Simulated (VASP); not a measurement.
# Band edges against the vacuum: H-terminated Si(111)

Aim: ionisation energy and electron affinity of H-terminated Si(111), from a slab and a bulk run lined up through core potentials.

Program: VASP 6.6.1. Level of theory: PBE; plane waves and PAW (Si), in the first sound run; inputs show where later runs differ. Results are calculated unless marked as measured.

**What experiment says.**

“Enhanced near-infrared absorber: two-step fabricated structured black silicon and its device application” (2018, pmc:6179974) reports for Si, diamond cubic, by absorptance spectroscopy with Tauc analysis (unstructured n-type silicon wafer, reference for black silicon, 300 K): band gap (indirect optical gap from Tauc plot of Kubelka-Munk function) 1.12 eV [Extrapolated Tauc tangent of Kubelka-Munk function at room temperature; phonon-assisted …].

## 1. The starting structure

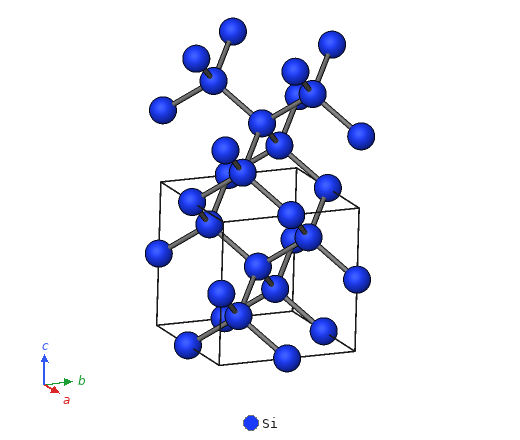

The starting structure, seen slightly off an axis (silicon blue). 1×1×2 cells are drawn. This picture shows the conventional cell, with its axes. Some periodic images of atoms are drawn too.

Structure file:

```cif
data_structure
_symmetry_space_group_name_H-M 'Fd-3m:1'
_symmetry_Int_Tables_number 227
_cell_length_a 5.4300
_cell_length_b 5.4300
_cell_length_c 5.4300
_cell_angle_alpha 90.000
_cell_angle_beta 90.000
_cell_angle_gamma 90.000
_cell_volume 160.10
loop_
_atom_site_label
_atom_site_type_symbol
_atom_site_symmetry_multiplicity
_atom_site_Wyckoff_symbol
_atom_site_fract_x
_atom_site_fract_y
_atom_site_fract_z
_atom_site_occupancy
Si1 Si 8 b 0.00000 0.00000 0.50000 1
```

## 2. Relaxing the bulk crystal

First cell and atoms are relaxed at a raised cutoff, so that later runs start from this functional's own cell.

INCAR

```
SYSTEM = Si
PREC = Accurate
ENCUT = 350
EDIFF = 1E-06
NELM = 120
ISMEAR = 0
SIGMA = 0.03
LREAL = .FALSE.
ALGO = Normal
GGA = PE
NBANDS = 10
LORBIT = 11
LWAVE = .FALSE.
LCHARG = .FALSE.
KPAR = 4
IBRION = 2
NSW = 40
ISIF = 3
EDIFFG = -0.02
POTIM = 0.4
```

POSCAR

```
Si
1.0
    0.0000000000      2.7150000000      2.7150000000
    2.7150000000      0.0000000000      2.7150000000
    2.7150000000      2.7150000000      0.0000000000
Si
2
Direct
    0.0000000000      0.0000000000      0.0000000000
    0.2500000000      0.2500000000      0.2500000000
```

KPOINTS

```
Automatic mesh
0
Gamma
6 6 6
0 0 0
```

Potentials, in the order of the species: Si (PBE family, release 64).

The run is started by

```sh
$ mpirun -np 4 vasp_std
```

What it wrote:

```text
[banner, memory and clock lines left out]
running    4 mpi-ranks, on    1 nodes
 distrk:  each k-point on    1 cores,    4 groups
 distr:  one band on    1 cores,    1 groups

 POSCAR found type information on POSCAR Si
 POSCAR found :  1 types and       2 ions
 LDA part: xc-table for (Slater+PW92), standard interpolation
 POSCAR, INCAR and KPOINTS ok, starting setup
 FFT: planning ... GRIDC
 FFT: planning ... GRID_SOFT
 FFT: planning ... GRID
 WAVECAR not read
 entering main loop
       N       E                     dE             d eps       ncg     rms          rms(c)
DAV:   1     0.281294335346E+01    0.28129E+01   -0.25663E+03   320   0.441E+02
DAV:   2    -0.105494209677E+02   -0.13362E+02   -0.12214E+02   444   0.698E+01
DAV:   3    -0.109990186862E+02   -0.44960E+00   -0.44837E+00   404   0.112E+01
DAV:   4    -0.110029602080E+02   -0.39415E-02   -0.39409E-02   412   0.123E+00
DAV:   5    -0.110029775017E+02   -0.17294E-04   -0.17293E-04   402   0.748E-02    0.492E+00
DAV:   6    -0.108753570669E+02    0.12762E+00   -0.76370E-02   354   0.121E+00    0.301E+00
DAV:   7    -0.108171942994E+02    0.58163E-01   -0.14569E-01   364   0.180E+00    0.188E-01
DAV:   8    -0.108184341657E+02   -0.12399E-02   -0.50163E-03   352   0.415E-01    0.824E-02
DAV:   9    -0.108186445652E+02   -0.21040E-03   -0.20580E-04   408   0.916E-02    0.587E-02
DAV:  10    -0.108186679977E+02   -0.23433E-04   -0.20581E-05   366   0.277E-02    0.464E-03
DAV:  11    -0.108186688096E+02   -0.81185E-06   -0.19429E-06   380   0.778E-03
   1 F= -.10818669E+02 E0= -.10818669E+02  d E =-.108187E+02
 curvature:   0.00 expect dE= 0.000E+00 dE for cont linesearch  0.000E+00
 trial: gam= 0.00000 g(F)=  0.372E-46 g(S)=  0.146E-01 ort = 0.000E+00 (trialstep = 0.100E+01)
 search vector abs. value=  0.146E-01
 bond charge predicted
       N       E                     dE             d eps       ncg     rms          rms(c)
DAV:   1    -0.108278676103E+02   -0.91996E-02   -0.17069E-01   338   0.190E+00    0.387E-01
DAV:   2    -0.108249025550E+02    0.29651E-02   -0.29463E-03   340   0.301E-01    0.243E-01
DAV:   3    -0.108233070419E+02    0.15955E-02   -0.30208E-03   340   0.233E-01    0.768E-02
DAV:   4    -0.108233086139E+02   -0.15719E-05   -0.50335E-05   362   0.485E-02    0.668E-02
DAV:   5    -0.108233009311E+02    0.76828E-05   -0.92248E-06   346   0.176E-02    0.158E-02
DAV:   6    -0.108233011078E+02   -0.17676E-06   -0.13458E-07   188   0.268E-03
   2 F= -.10823301E+02 E0= -.10823301E+02  d E =-.463230E-02
 trial-energy change:   -0.004632  1 .order   -0.004820   -0.014626    0.004986
 step:   0.7346(harm=  0.7458)  dis= 0.00000  next Energy=   -10.823966 (dE=-0.530E-02)
 bond charge predicted
       N       E                     dE             d eps       ncg     rms          rms(c)
DAV:   1    -0.108242744299E+02   -0.97350E-03   -0.12195E-02   336   0.511E-01    0.104E-01
DAV:   2    -0.108240678051E+02    0.20662E-03   -0.21042E-04   340   0.802E-02    0.647E-02
DAV:   3    -0.108239607834E+02    0.10702E-03   -0.21395E-04   334   0.621E-02    0.211E-02
DAV:   4    -0.108239614904E+02   -0.70707E-06   -0.35575E-06   338   0.130E-02
   3 F= -.10823961E+02 E0= -.10823961E+02  d E =-.529268E-02
 curvature:  -0.37 expect dE=-0.569E-07 dE for cont linesearch -0.569E-07
 trial: gam=-0.00322 g(F)=  0.753E-46 g(S)=  0.153E-06 ort = 0.473E-04 (trialstep = 0.947E+00)
 search vector abs. value=  0.102E-09
 reached required accuracy - stopping structural energy minimisation
```

The job ended after 1.8 s (4 MPI ranks of Intel Xeon 6975P-C (Granite Rapids), shared host; peak memory 0.46 GiB; 4.8 s of CPU time).

Lines that name or quote the potential files are left out of all logs, and their timing lines are given in words.

OUTCAR, selected parts (step 2):

```text
ion  position               nearest neighbor table
   1  0.000  0.000  0.000-   2 2.35   2 2.35   2 2.35   2 2.35
   2  0.250  0.250  0.250-   1 2.35   1 2.35   1 2.35   1 2.35

  LATTYP: Found a face centered cubic cell.
 ALAT       =     5.4300000000

 Subroutine GETGRP returns: Found 48 space group operations
 (whereof 24 operations were pure point group operations)

The static configuration has the point symmetry T_d .
 The point group associated with its full space group is O_h .

 Found     16 irreducible k-points:

   k-points           NKPTS =     16   k-points in BZ     NKDIM =     16   number of bands    NBANDS=     10

   dimension x,y,z NGX =    24 NGY =   24 NGZ =   24
   dimension x,y,z NGXF=    48 NGYF=   48 NGZF=   48

   ENCUT  =  350.0 eV  25.72 Ry    5.07 a.u.   5.86  5.86  5.86*2*pi/ulx,y,z

   NELECT =       8.0000    total number of electrons

 k-points in reciprocal lattice and weights: Automatic mesh
   0.00000000  0.00000000  0.00000000       0.005
   0.16666667  0.00000000  0.00000000       0.037
   0.33333333  0.00000000  0.00000000       0.037
   0.50000000  0.00000000  0.00000000       0.019
   0.16666667  0.16666667  0.00000000       0.028
   0.33333333  0.16666667  0.00000000       0.111
   0.50000000  0.16666667  0.00000000       0.111
  -0.33333333  0.16666667  0.00000000       0.111
  -0.16666667  0.16666667  0.00000000       0.056
[...]
-0.33333333  0.33333333  0.16666667       0.111
  -0.33333333  0.50000000  0.16666667       0.056

 average (electrostatic) potential at core
       1 -83.4692       2 -83.4692

 E-fermi :   5.8092

 k-point     1 :       0.0000    0.0000    0.0000
  band No.  band energies     occupation
      1      -6.1921      2.00000
      2       5.6251      2.00000
      3       5.6251      2.00000
      4       5.6251      2.00000
      5       8.1791      0.00000
      6       8.1791      0.00000
      7       8.1791      0.00000
      8       8.7589      0.00000
      9      13.3339      0.00000
    ...

 k-point     2 :       0.1667    0.0000    0.0000
  band No.  band energies     occupation
      1      -5.8374      2.00000
      2       3.2608      2.00000
      3       5.1838      2.00000
      4       5.1838      2.00000
      5       7.9099      0.00000
      6       8.8159      0.00000
      7       8.8159      0.00000
      8      10.9040      0.00000
      9      12.7126      0.00000
    ...

 k-point     3 :       0.3333    0.0000    0.0000
  band No.  band energies     occupation
      1      -4.8418      2.00000
      2       0.3535      2.00000
      3       4.6414      2.00000
      4       4.6414      2.00000
      5       7.3169      0.00000
      6       9.1270      0.00000
      7       9.1270      0.00000
      8      13.4083      0.00000
      9      13.5812      0.00000
    ...

  Total        0.0016253      0.0016253      0.0016253      0.0000000      0.0000000     -0.0000000
  in kB        0.0636894      0.0636894      0.0636894      0.0000000      0.0000000     -0.0000000
  external PRESSURE =       0.0636894 kB  Pullay stress =       0.0000000 kB

  energy-cutoff  :      350.00
  volume of cell :       40.89
      direct lattice vectors                 reciprocal lattice vectors
    -0.000000000  2.734344326  2.734344326    -0.182859194  0.182859194  0.182859194
     2.734344326 -0.000000000  2.734344326     0.182859194 -0.182859194  0.182859194
     2.734344326  2.734344326  0.000000000     0.182859194  0.182859194 -0.182859194

 POSITION                                       TOTAL-FORCE (eV/Angst)
 -----------------------------------------------------------------------------------
      0.00000      0.00000      0.00000         0.000000      0.000000      0.000000
      1.36717      1.36717      1.36717        -0.000000     -0.000000     -0.000000
 -----------------------------------------------------------------------------------
    total drift:                               -0.000000     -0.000000      0.000000

  FREE ENERGIE OF THE ION-ELECTRON SYSTEM (eV)
  ---------------------------------------------------
  free  energy   TOTEN  =       -10.8239614904 eV

  energy  without entropy=      -10.8239614904  energy(sigma->0) =      -10.82396149

 reached required accuracy - stopping structural energy minimisation

 total charge
# of ion       s       p       d       tot
------------------------------------------
    1        0.748   0.933   0.000   1.681
    2        0.748   0.933   0.000   1.681
--------------------------------------------------
tot          1.497   1.865   0.000   3.362

[... 3 further parts left out ...]
```

CONTCAR:

```
Si
   1.00000000000000
    -0.0000000000000000    2.7343443264274088    2.7343443264274088
     2.7343443264274088   -0.0000000000000000    2.7343443264274088
     2.7343443264274088    2.7343443264274088    0.0000000000000000
  Si
     2
Direct
     0.0000000000000000    0.0000000000000000    0.0000000000000000
     0.2500000000000000    0.2500000000000000    0.2500000000000000
```

The run keeps the 48 symmetry operations of its start, so it cannot find a distortion of lower symmetry.

Relaxation path:

| step | energy less that of the first step (eV) | largest force (eV/Å) | pressure (GPa) | volume (Å³) |
| --- | --- | --- | --- | --- |
| 1 | 0.0000 | 0.0000 | 2.01 | 40.03 |
| 2 | -0.0046 | 0.0000 | -0.67 | 41.20 |
| 3 | -0.0053 | 0.0000 | 0.01 | 40.89 |

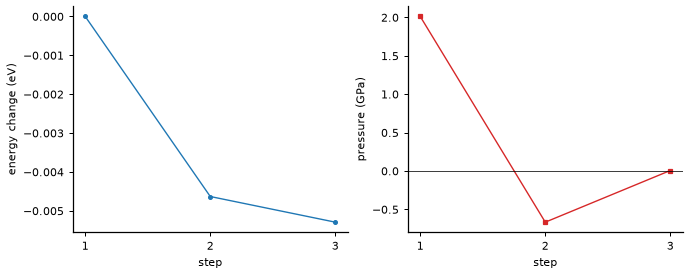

Energy and pressure along the relaxation.

```csv
"conventional cell, symmetrised",before,after,change
a (Å),5.430,5.469,+0.7 %
b (Å),5.430,5.469,+0.7 %
c (Å),5.430,5.469,+0.7 %
volume (Å³/atom),20.01,20.44,+2.2 %
```

The relaxed structure:

```xyz
2
Lattice="0.0000 2.7343 2.7343 2.7343 0.0000 2.7343 2.7343 2.7343 0.0000" Properties=species:S:1:pos:R:3 pbc="T T T"
Si    0.0000    0.0000    0.0000
Si    1.3672    1.3672    1.3672
```

This step gave:

```
electronic cycles   : 21
electrons           : 8
free energy (TOTEN) : -10.82 eV
Fermi energy        : 5.809 eV
```

The run ended after 3 ionic steps, 0.005 eV below its first step, once forces and stress met EDIFFG = -0.02.

## 3. Band edges of the bulk

A static bulk run at the slab's cutoff gives the band edges and the core potentials that tie them to the slab.

INCAR

```
SYSTEM = Si
PREC = Normal
ENCUT = 320
EDIFF = 1E-06
NELM = 120
ISMEAR = 0
SIGMA = 0.03
LREAL = .FALSE.
ALGO = Normal
GGA = PE
NBANDS = 10
LORBIT = 11
LWAVE = .FALSE.
LCHARG = .FALSE.
KPAR = 4
```

POSCAR

```
Si
1.0
    0.0000000000      2.7343443264      2.7343443264
    2.7343443264      0.0000000000      2.7343443264
    2.7343443264      2.7343443264      0.0000000000
Si
2
Direct
    0.0000000000      0.0000000000      0.0000000000
    0.2500000000      0.2500000000      0.2500000000
```

KPOINTS

```
Automatic mesh
0
Gamma
14 14 14
0 0 0
```

The run is started by

```sh
$ mpirun -np 4 vasp_std
```

What it wrote:

```text
[... set-up lines as in an earlier step ...]
 entering main loop
       N       E                     dE             d eps       ncg     rms          rms(c)
DAV:   1     0.204082740280E+01    0.20408E+01   -0.24607E+03  2088   0.419E+02
DAV:   2    -0.106834070922E+02   -0.12724E+02   -0.12328E+02  2944   0.687E+01
DAV:   3    -0.110114748162E+02   -0.32807E+00   -0.32755E+00  2566   0.100E+01
DAV:   4    -0.110137772865E+02   -0.23025E-02   -0.23023E-02  2606   0.108E+00
DAV:   5    -0.110137959581E+02   -0.18672E-04   -0.18671E-04  2598   0.817E-02    0.482E+00
DAV:   6    -0.108980870170E+02    0.11571E+00   -0.68568E-02  2314   0.114E+00    0.294E+00
DAV:   7    -0.108445061982E+02    0.53581E-01   -0.13287E-01  2368   0.171E+00    0.171E-01
DAV:   8    -0.108456865830E+02   -0.11804E-02   -0.48134E-03  2318   0.402E-01    0.798E-02
DAV:   9    -0.108458899261E+02   -0.20334E-03   -0.19814E-04  2656   0.889E-02    0.566E-02
DAV:  10    -0.108459132954E+02   -0.23369E-04   -0.21545E-05  2374   0.281E-02    0.490E-03
DAV:  11    -0.108459139173E+02   -0.62193E-06   -0.15919E-06  2580   0.710E-03
   1 F= -.10845914E+02 E0= -.10845914E+02  d E =-.965927E-13
```

Wall time 1.8 s (4 MPI ranks); peak memory 0.45 GiB; 4.9 s of CPU time.

From OUTCAR (step 3):

```text
  LATTYP: Found a face centered cubic cell.
 ALAT       =     5.4686886528

 Found    104 irreducible k-points:

   k-points           NKPTS =    104   k-points in BZ     NKDIM =    104   number of bands    NBANDS=     10

   dimension x,y,z NGX =    18 NGY =   18 NGZ =   18
   dimension x,y,z NGXF=    36 NGYF=   36 NGZF=   36

   ENCUT  =  320.0 eV  23.52 Ry    4.85 a.u.   5.64  5.64  5.64*2*pi/ulx,y,z

   NELECT =       8.0000    total number of electrons

 E-fermi :   5.7481

 k-point     1 :       0.0000    0.0000    0.0000
  band No.  band energies     occupation
      1      -6.1990      2.00000
      2       5.6171      2.00000
      3       5.6171      2.00000
      4       5.6171      2.00000
      5       8.1761      0.00000
      6       8.1761      0.00000
      7       8.1761      0.00000
      8       8.7497      0.00000
      9      13.3425      0.00000
    ...

 k-point     2 :       0.0714    0.0000    0.0000
  band No.  band energies     occupation
      1      -6.1333      2.00000
      2       4.9510      2.00000
      3       5.5113      2.00000
      4       5.5113      2.00000
      5       8.2048      0.00000
      6       8.3318      0.00000
      7       8.3319      0.00000
      8       9.2769      0.00000
      9      13.1370      0.00000
    ...

  Total       -0.0203462     -0.0203462     -0.0203462      0.0000000      0.0000000     -0.0000000
  in kB       -0.7972663     -0.7972663     -0.7972663      0.0000000      0.0000000     -0.0000000
  external PRESSURE =      -0.7972663 kB  Pullay stress =       0.0000000 kB

  energy-cutoff  :      320.00
  volume of cell :       40.89
      direct lattice vectors                 reciprocal lattice vectors
     0.000000000  2.734344326  2.734344326    -0.182859194  0.182859194  0.182859194
     2.734344326  0.000000000  2.734344326     0.182859194 -0.182859194  0.182859194
     2.734344326  2.734344326  0.000000000     0.182859194  0.182859194 -0.182859194

 POSITION                                       TOTAL-FORCE (eV/Angst)
 -----------------------------------------------------------------------------------
      0.00000      0.00000      0.00000        -0.000000      0.000000      0.000000
      1.36717      1.36717      1.36717         0.000000     -0.000000     -0.000000
 -----------------------------------------------------------------------------------
    total drift:                               -0.000000     -0.000000     -0.000000

  FREE ENERGIE OF THE ION-ELECTRON SYSTEM (eV)
  ---------------------------------------------------
  free  energy   TOTEN  =       -10.8459139173 eV

  energy  without entropy=      -10.8459139173  energy(sigma->0) =      -10.84591392

 total charge
# of ion       s       p       d       tot
------------------------------------------
    1        0.751   0.930   0.000   1.682
    2        0.751   0.930   0.000   1.682
--------------------------------------------------
tot          1.503   1.861   0.000   3.364

[... 2 parts as in an earlier step ...]

[... 7 further parts left out ...]
```

The gap is read on the k-mesh alone, so it is an upper bound where the band edges lie off the mesh.

Numbers from this step:

* electronic cycles: 11
* free energy (TOTEN): -10.85 eV
* Fermi energy: 5.748 eV
* metallic: no
* gap on the k-mesh: 0.6138 eV
* least direct gap on the k-mesh: 2.559 eV

[end of part 1 of 3]

[Lines on the potential files, build, host, timing and source positions are cut from VASP's logs without a mark.]

[Logs are printed without paths, hosts, clocks, repeated set-up lines and the standing remarks that a program may print on its own settings, such as how far it seeks lower states.]

[Hosts, paths, dates, database ids (printed as entryN), source tags and the programs' standing remarks are cut or masked in the printed files.]

[Runs that stopped without an error message from VASP are left out.]

[In band tables of VASP the shares of atoms and orbitals are scaled to a sum of 1 inside the atoms' spheres.]
